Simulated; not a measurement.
Single-point calculation of W15PSe32 (charge −1) (part 1 of 2)

- system: W15PSe32 (defect cell, 48 atoms in the cell, total charge −1)
- method: DFT PBE, scalar-relativistic, plane waves, PAW, spin-polarised

The structure derives from a Materials Project entry. Figures and captions count atoms from 1; the log counts them from 0 in places.

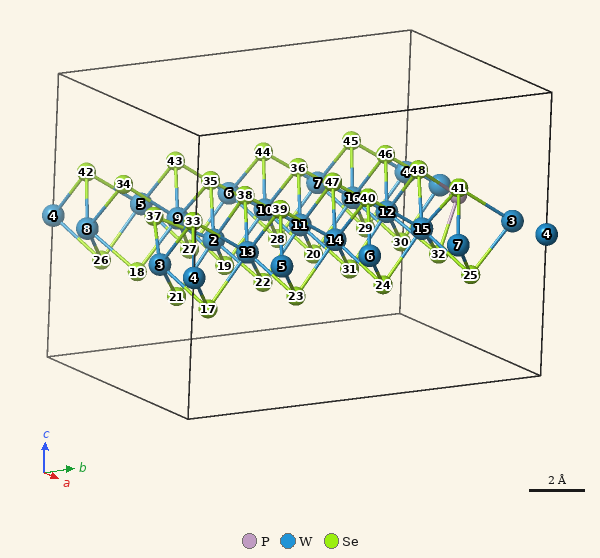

Figure 1. The structure as given in the input (ball-and-stick view of the cell of the calculation, with the vacuum cut short, seen slightly off an axis; atoms are numbered from 1 in the order of the input). An atom can appear more than once, as a periodic image.

**Results in brief**

- outcome: converged
- electrons treated: 728
- free energy: −331559.5736 eV
- Fermi energy: 2.884 eV
- gap on the k-point mesh: 0.69 eV
- net moment of the cell: 0.00 μB
- integrated absolute moment: 0.00 μB
- largest force (length of the vector): 0.691 eV/Å
- hardware: 8 threads of Intel Xeon @ 2.50GHz (Skylake/Cascade Lake), 32 GiB of memory available, shared host
- wall time: 3.6 min (CPU time 27 min)
- peak memory: 5.9 GiB

**Remarks**

Warnings of the run: some starting moments were not kept. The cell is charged and computed with a neutralising background, so its energy and pressure depend on the cell and aren't those of a real crystal. Spin–orbit coupling is left out, which matters for W.

**Input**
```yaml
crystal:
  lattice:
    - [-6.635875, 11.493672, 1.0e-06]
    - [6.635876, 11.493672, 2.0e-06]
    - [1.658969, 2.873418, -16.658142]
  atoms:
    - { symbol: P, position: [0.4626511055, -0.0361480012, 0.0150731219], spin: 0.2 }
    - { symbol: W, position: [0.5049620872, 0.2549567992, -0.0095224169], spin: 0.11 }
    - { symbol: W, position: [0.7550292076, 0.0024715609, -0.0052833537] }
    - { symbol: W, position: [0.0013330358, 0.0007879093, -0.0006290022] }
    - { symbol: W, position: [0.0003324839, 0.2502793622, 0.0008834997] }
    - { symbol: W, position: [0.0010594567, 0.4990472094, 0.0005681716] }
    - { symbol: W, position: [0.0014996602, 0.7500463119, -0.0002029448] }
    - { symbol: W, position: [0.2452841556, -0.0003733772, 0.0043705629] }
    - { symbol: W, position: [0.241822166, 0.2574385058, 0.0017091976], spin: 0.21 }
    - { symbol: W, position: [0.2511817666, 0.5011514797, -0.001188734] }
    - { symbol: W, position: [0.5013583078, 0.5019284912, -0.0007019572] }
    - { symbol: W, position: [0.5002521523, 0.7475281523, 0.0049830761] }
    - { symbol: W, position: [0.7508379084, 0.2523380086, -0.0029556291] }
    - { symbol: W, position: [0.7505767497, 0.5008539145, 0.0011923384] }
    - { symbol: W, position: [0.7567656029, 0.7444644558, 0.0032571105] }
    - { symbol: W, position: [0.2504921453, 0.7501850334, 0.001075504] }
    - { symbol: Se, position: [0.8379401877, 0.1107325237, 0.8954927719] }
    - { symbol: Se, position: [0.3342126195, 0.1103804441, 0.9083837043], spin: 0.2 }
    - { symbol: Se, position: [0.3311486068, 0.3603348486, 0.8973400187] }
    - { symbol: Se, position: [0.3339312025, 0.6109893489, 0.8989899307] }
    - { symbol: Se, position: [0.5905522674, 0.1208147846, 0.8873594441], spin: 0.13 }
    - { symbol: Se, position: [0.5859434169, 0.3671889519, 0.8945676874] }
    - { symbol: Se, position: [0.8349099254, 0.3612116383, 0.8990297079] }
    - { symbol: Se, position: [0.8346603357, 0.6082538359, 0.9005200376] }
    - { symbol: Se, position: [0.8354465024, 0.8567062464, 0.8990431306] }
    - { symbol: Se, position: [0.0853653572, 0.1086044383, 0.8998189995] }
    - { symbol: Se, position: [0.081167103, 0.3603838613, 0.8989485551] }
    - { symbol: Se, position: [0.0839125221, 0.6088695533, 0.899047743] }
    - { symbol: Se, position: [0.0855805949, 0.8578351565, 0.8991474283] }
    - { symbol: Se, position: [0.3349488619, 0.8593019161, 0.9023040208] }
    - { symbol: Se, position: [0.5838019605, 0.6134028384, 0.9003128028] }
    - { symbol: Se, position: [0.5879722789, 0.8638990038, 0.9098874259], spin: 0.2 }
    - { symbol: Se, position: [0.8325007447, 0.0605350844, 0.0978546837] }
    - { symbol: Se, position: [0.3181143578, 0.0678365963, 0.1080913415], spin: 0.2 }
    - { symbol: Se, position: [0.3400546918, 0.3067998546, 0.0964262527] }
    - { symbol: Se, position: [0.3345604113, 0.5573202184, 0.1004532301] }
    - { symbol: Se, position: [0.5761198516, 0.0531397367, 0.0736162036], spin: 0.2 }
    - { symbol: Se, position: [0.5845341963, 0.3065739326, 0.0973945688] }
    - { symbol: Se, position: [0.8324004307, 0.3078723534, 0.1003775286] }
    - { symbol: Se, position: [0.8372949928, 0.5543274799, 0.1030256098] }
    - { symbol: Se, position: [0.8342140529, 0.8131136876, 0.099824913] }
    - { symbol: Se, position: [0.0789840999, 0.05857336, 0.103057987] }
    - { symbol: Se, position: [0.0795475545, 0.3107818004, 0.1032797261] }
    - { symbol: Se, position: [0.0856165097, 0.5580655141, 0.1004009727] }
    - { symbol: Se, position: [0.0833269343, 0.8084914293, 0.1008981313] }
    - { symbol: Se, position: [0.3320269498, 0.8058503157, 0.105263146] }
    - { symbol: Se, position: [0.5842199441, 0.5552507402, 0.1029227688] }
    - { symbol: Se, position: [0.5941939404, 0.7943542696, 0.108897814], spin: 0.2 }
magnetization:
  spin_polarized: true
total_charge: -1
basis:
  ecutwfc: 420
  fft_grid_basis: typed
kpoints:
  mp_grid: { grid: [1, 1, 1] }
hamiltonian:
  xc: pbe
  pseudopotentials: { kind: paw }
scf:
  occupations: { method: gaussian, width: 0.05 }
output:
  forces: true
  stress: false
  eigenvalues: true
  bader: true
  write_density: true
  volumetric_format: npy
  populations: true
```

Launch command:
```bash
dft run input.yaml --threads 8 --pin off --max-ram 16384MiB --backend cpu --events-out ev --progress --plain --runs-dir out
```

**Output**
```
Engine: dft, x86_64-unknown-linux-gnu
Pseudopotentials: kind: paw
Pseudopotential: P, paw, valence charge 5, recommended cutoff 420 eV (normal), P.paw
Pseudopotential: W, paw, valence charge 14, recommended cutoff 420 eV (normal), W.paw
Pseudopotential: Se, paw, valence charge 16, recommended cutoff 420 eV (normal), Se.paw
Functional definition: PBE
  parameter kappa = 0.804
  parameter beta = 0.06672455060314922
  exchange = pbe_x(kappa = kappa, mu = beta*pi^2/3)
  correlation = pbe_c(beta = beta)
Crystal: 48 atoms, lattice volume = 2541.052 Å³
Basis set: ecut = 420 eV, 49711 PW (Γ), exchange–correlation on 180×180×240 points (8 copies of the dense FFT grid, shifted against one another)
Bands: 438, of which v1, the nominal top of the filled ones, is band 364 counted from 1 (363 counted from 0)
Symmetry: 1 space group operations
Space group: P1 (ITA 1), of the structure as read, at distance tolerance 1.4e-4 Å
Magnetic group: BNS 1.1 (UNI 1), of the structure as read, at distance tolerance 1.4e-4 Å
k-points: 1
Non-local potential: P, projectors of the file, l = 0: 2, l = 1: 2, l = 2: 2
Non-local potential: W, projectors of the file, l = 0: 3, l = 1: 2, l = 2: 2, l = 3: 1
Non-local potential: Se, projectors of the file, l = 0: 2, l = 1: 2, l = 2: 3, l = 3: 1
PAW form: soft (Blöchl's): semilocal exchange-correlation on the pseudo side does not see the compensation charge
PAW one-centre angular grid: P, 110 points (default); XC on 64 Gauss nodes
PAW one-centre angular grid: W, 590 points (default); XC on 64 Gauss nodes
PAW one-centre angular grid: Se, 590 points (default); XC on 64 Gauss nodes
Initial density: superposition of atomic densities (neutral atoms scaled as one to the charged cell's electrons: chi_scale 0, normalization atom)
Starting moments: Σ|m| = 1.65 μB on 9 of 48 sites
Initial wavefunctions: pseudopotential atomic-orbital guess
Functional: x = pbe(κ = 0.804, μ = 0.2195149727645171), c = pbe(β = 0.06672455060314922)
iter 1 solved again at ethr=1.82e-3 eV; its pass at ethr=3.10e-3 eV (dr2=1.32e1 eV) is discarded
SCF iter   1: F=—  HF=-331559.998878 eV  |F-HF|=—  |Δ(HF+E_count)|=         —  Δρ=1.07e-2 (↑1.07e-2 ↓1.05e-2)  dr2=1.33e1  dr2_m=4.48e-2  M=0.000 μB ∫|m|=0.184 μB  β_m=0.30  ethr=1.82e-3  ⟨swp⟩=2.0  Hψ=4364  notcnv=0
Mixer restart at iter 1: flushing history
preconditioner: auto → Resta (q_TF=auto, 2.215 Å⁻¹)  ε∞=3.0  [insulator: Δε(μ)=0.805 eV  Ē_g=8.774 eV  σ=0.050 eV  W_gap=1.00  n_scr=456 (ndim 8)  ℏωp=12.5 eV  f_vac=0.592  D(μ)=0.00/eV (n_scr^D=0)  ε∞_Penn≈3.0  vacuum switching on, ρ_ref=5.6e-3 e/Å³]
spin=Collinear: Resta preconditioning applied to the charge; magnetization (m = ρ↑ − ρ↓) channel mixes plain (no charge-response kernel on spin).
SCF iter   2: F=—  HF=-331558.752428 eV  |F-HF|=—  |Δ(HF+E_count)|=    1.25e0  Δρ=7.32e-3 (↑7.30e-3 ↓7.32e-3)  dr2=5.51e0  dr2_m=2.28e-2  M=0.000 μB ∫|m|=0.142 μB  β_m=0.53  ethr=1.82e-3  ⟨swp⟩=2.0  Hψ=1024  notcnv=0
SCF iter   3: F=—  HF=-331559.853381 eV  |F-HF|=—  |Δ(HF+E_count)|=    1.10e0  Δρ=3.86e-3 (↑3.83e-3 ↓3.86e-3)  dr2=5.77e0  dr2_m=1.80e-3  M=0.000 μB ∫|m|=0.127 μB  β_m=0.45  ethr=7.57e-4  ⟨swp⟩=3.5  Hψ=1666  notcnv=0  defer=66
SCF iter   4: F=—  HF=-331559.542721 eV  |F-HF|=—  |Δ(HF+E_count)|=   3.11e-1  Δρ=1.57e-3 (↑1.51e-3 ↓1.57e-3)  dr2=5.35e-1  dr2_m=3.93e-4  M=0.000 μB ∫|m|=0.048 μB  β_m=0.47  ethr=7.57e-4  ⟨swp⟩=2.0  Hψ=1056  notcnv=0  defer=133
SCF iter   5: F=—  HF=-331559.566772 eV  |F-HF|=—  |Δ(HF+E_count)|=   2.41e-2  Δρ=6.13e-4 (↑6.09e-4 ↓6.13e-4)  dr2=6.21e-2  dr2_m=4.94e-5  M=0.000 μB ∫|m|=0.020 μB  β_m=0.51  ethr=7.34e-5  ⟨swp⟩=2.0  Hψ=1117  notcnv=0  defer=134
SCF iter   6: F=—  HF=-331559.572923 eV  |F-HF|=—  |Δ(HF+E_count)|=   6.15e-3  Δρ=3.54e-4 (↑3.51e-4 ↓3.54e-4)  dr2=4.19e-2  dr2_m=5.40e-6  M=0.000 μB ∫|m|=0.011 μB  β_m=0.45  ethr=8.53e-6  ⟨swp⟩=2.0  Hψ=1101  notcnv=0  defer=134
SCF iter   7: F=—  HF=-331559.570631 eV  |F-HF|=—  |Δ(HF+E_count)|=   2.29e-3  Δρ=1.50e-4 (↑1.50e-4 ↓1.49e-4)  dr2=3.49e-3  dr2_m=2.52e-6  M=0.000 μB ∫|m|=0.007 μB  β_m=0.50  ethr=5.75e-6  ⟨swp⟩=2.0  Hψ=987  notcnv=0  defer=134
SCF iter   8: F=—  HF=-331559.572848 eV  |F-HF|=—  |Δ(HF+E_count)|=   2.22e-3  Δρ=8.79e-5 (↑8.79e-5 ↓8.66e-5)  dr2=1.89e-3  dr2_m=6.87e-7  M=0.000 μB ∫|m|=0.004 μB  β_m=0.50  ethr=4.80e-7  ⟨swp⟩=2.0  Hψ=1164  notcnv=0  defer=134
SCF iter   9: F=—  HF=-331559.573480 eV  |F-HF|=—  |Δ(HF+E_count)|=   6.32e-4  Δρ=4.10e-5 (↑4.10e-5 ↓4.00e-5)  dr2=4.74e-4  dr2_m=1.42e-7  M=0.000 μB ∫|m|=0.002 μB  β_m=0.48  ethr=2.59e-7  ⟨swp⟩=2.0  Hψ=1102  notcnv=0  defer=134
SCF iter  10: F=—  HF=-331559.573537 eV  |F-HF|=—  |Δ(HF+E_count)|=   5.68e-5  Δρ=2.36e-5 (↑2.26e-5 ↓2.36e-5)  dr2=1.74e-4  dr2_m=5.02e-8  M=0.000 μB ∫|m|=0.001 μB  β_m=0.43  ethr=6.51e-8  ⟨swp⟩=2.0  Hψ=1094  notcnv=0  defer=134
SCF iter  11: F=—  HF=-331559.573537 eV  |F-HF|=—  |Δ(HF+E_count)|=   2.56e-7  Δρ=9.98e-6 (↑9.98e-6 ↓9.70e-6)  dr2=1.58e-5  dr2_m=2.49e-8  M=0.000 μB ∫|m|=0.001 μB  β_m=0.51  ethr=2.39e-8  ⟨swp⟩=2.0  Hψ=988  notcnv=0  defer=134
SCF iter  12: F=—  HF=-331559.573547 eV  |F-HF|=—  |Δ(HF+E_count)|=   9.50e-6  Δρ=6.74e-6 (↑6.53e-6 ↓6.74e-6)  dr2=1.39e-5  dr2_m=8.33e-9  M=0.000 μB ∫|m|=0.001 μB  β_m=0.48  ethr=2.17e-9  ⟨swp⟩=2.0  Hψ=1164  notcnv=0  defer=134
SCF iter  13: F=—  HF=-331559.573550 eV  |F-HF|=—  |Δ(HF+E_count)|=   2.86e-6  Δρ=3.96e-6 (↑3.96e-6 ↓3.94e-6)  dr2=6.04e-6  dr2_m=2.61e-9  M=0.000 μB ∫|m|=0.000 μB  β_m=0.42  ethr=1.90e-9  ⟨swp⟩=2.0  Hψ=1084  notcnv=0  defer=134
SCF iter  14: F=—  HF=-331559.573550 eV  |F-HF|=—  |Δ(HF+E_count)|=   5.86e-7  Δρ=1.71e-6 (↑1.64e-6 ↓1.71e-6)  dr2=6.44e-7  dr2_m=1.03e-9  M=0.000 μB ∫|m|=0.000 μB  β_m=0.47  ethr=8.30e-10  ⟨swp⟩=2.0  Hψ=994  notcnv=0  defer=134
SCF iter  15: F=—  HF=-331559.573550 eV  |F-HF|=—  |Δ(HF+E_count)|=   1.52e-7  Δρ=1.15e-6 (↑1.15e-6 ↓1.11e-6)  dr2=5.01e-7  dr2_m=4.10e-10  M=0.000 μB ∫|m|=0.000 μB  β_m=0.42  ethr=8.84e-11  ⟨swp⟩=3.0  Hψ=1104  notcnv=0  defer=134
SCF iter  16: F=—  HF=-331559.573550 eV  |F-HF|=—  |Δ(HF+E_count)|=   1.14e-8  Δρ=6.17e-7 (↑6.13e-7 ↓6.17e-7)  dr2=8.14e-8  dr2_m=2.32e-10  M=0.000 μB ∫|m|=0.000 μB  β_m=0.48  ethr=6.88e-11  ⟨swp⟩=2.0  Hψ=990  notcnv=0  defer=134
SCF iter  17: F=-331559.573550 eV  HF=-331559.573551 eV  |F-HF|=5.86e-8  |Δ(HF+E_count)|=   4.03e-8  Δρ=4.70e-7 (↑4.70e-7 ↓4.69e-7)  dr2=6.40e-8  dr2_m=9.29e-11  M=0.000 μB ∫|m|=0.000 μB  ethr=1.12e-11  ⟨swp⟩=11.0  Hψ=4268  notcnv=0
SCF 1 converged in 17 iterations: F = -331559.573550 eV  dr2 = 6.40e-8
  greatest PAW one-centre occupation: 1.000 electrons in one spin orbital (limit 2), on the Se atom at site 36 (counted from 0), in its partial waves of l = 2
```

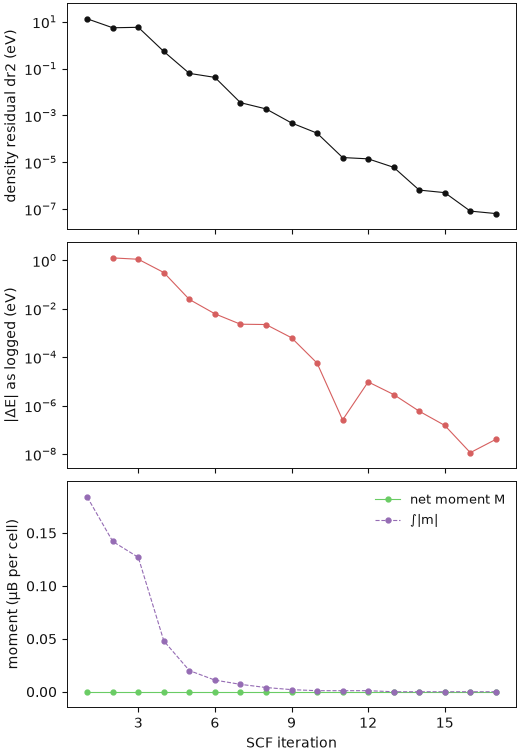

Figure 2. Convergence of the self-consistent field: density residual dr2, size of the energy change and magnetic moment against the SCF iteration. The residual falls almost steadily, with no more than small rises. The net moment stays at 0.0 μB per cell, and ∫|m| falls to zero.

```
iteration 17: the least curvature of the free energy that was read at this close is 0.464 (0.564 in the run's own bands): not negative
WARN: the starting moments were not kept: the SCF closed with an absolute magnetisation of 6.9e-5 μB, where they sum to 1.65 μB in size (9 sites). That is at most 0.1 of that sum. Measured as dr2_m measures the in/out step, that magnetisation stands 7.0e-11 eV from none, at or under the dr2_threshold of 1.0e-7 eV: it is no larger than a step whose dr2_m would equal this threshold. The system may hold no moment; this SCF shows only that its start led to no more than that. To try another start: raise the starting moments (crystal.atoms[].spin, magnetization.per_species, magnetization.initial_magnetization, or on a non-collinear deck that types none of these the spinor_matrix: blocks that start its atoms; where the total moment is fixed, keep their sum and leave initial_magnetization as it is; typed ones take the place of any that the run laid by itself, positive ones on a crystal's lanthanoids without a Hubbard term where scf.initial_density.shell_occupations: [] is typed) or, if the notice of its spin-set hold's release reads "site moments contracting" or "site moments show no strong build", lengthen the hold (scf.mixing.spin_hold: { on: { confirm: 4 } }). Each may lead to a state that holds a moment. A second SCF, from the converged charge density, with the starting moments and any scf.initial_density.shell_occupations laid on it anew, would have followed, and was not run: the deck does not ask for one (magnetization.retry_lost_moments is false, the default). To let it run, set magnetization.retry_lost_moments: true and run the deck again, where that key's refused combinations let it; where memory then withholds it, that run's warning says so.
SCF converged after 17 iterations
Magnetization: 0.0000 μB (364.0000 up, 364.0000 down)
Absolute magnetization: 0.0001 μB (∫|ρ↑−ρ↓|, with the PAW one-centre terms)
Spin contamination: 0.0000 ħ² per cell (⟨S²⟩ above its minimum at these occupations)
```
